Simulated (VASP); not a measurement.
# Majority and minority states of Mn₃Sn

Mn₃Sn in the hexagonal space group P6₃/mmc, with a = 5.315 Å and c = 4.154 Å. Computed with LDA in VASP (7 × 7 × 8 k-points). Moments: Mn 1.3 μB, all in one direction; whether another order lies lower isn't shown here. The curves are smoothed (Gaussian, σ = 0.1 eV). Projections count the spheres around the atoms.

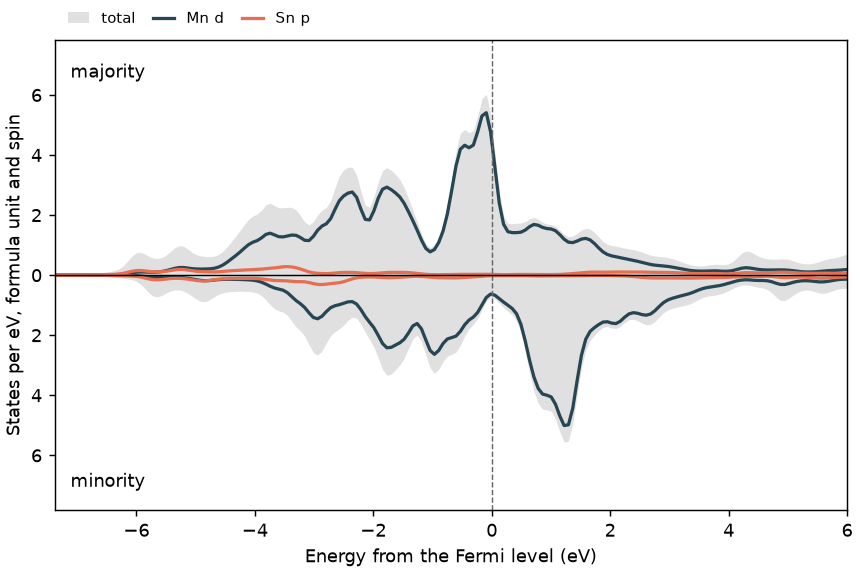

Filled majority states outnumber filled minority ones by 4.10 per formula unit: that is the net spin moment in μB. At the Fermi level the two spins have 6.1 (majority) and 0.91 (minority) states per eV and formula unit. Majority states prevail there. Averaged over filled and empty states, the Mn d states of the two spins are centred at −0.9 and 0.1 eV, an exchange splitting of 1.0 eV.

Spin–orbit coupling is left out; with Sn it would split and shift some states. The cell's volume is 19 % below the measured one.

Measured cost: 99 s on 4 MPI ranks of AMD EPYC 7R43 (Zen 3), shared host (VASP, SCF and DOS, LDA, spin-polarised, Mn3Sn, 8 atoms, k-mesh 7×7×8, cutoff 400 eV).
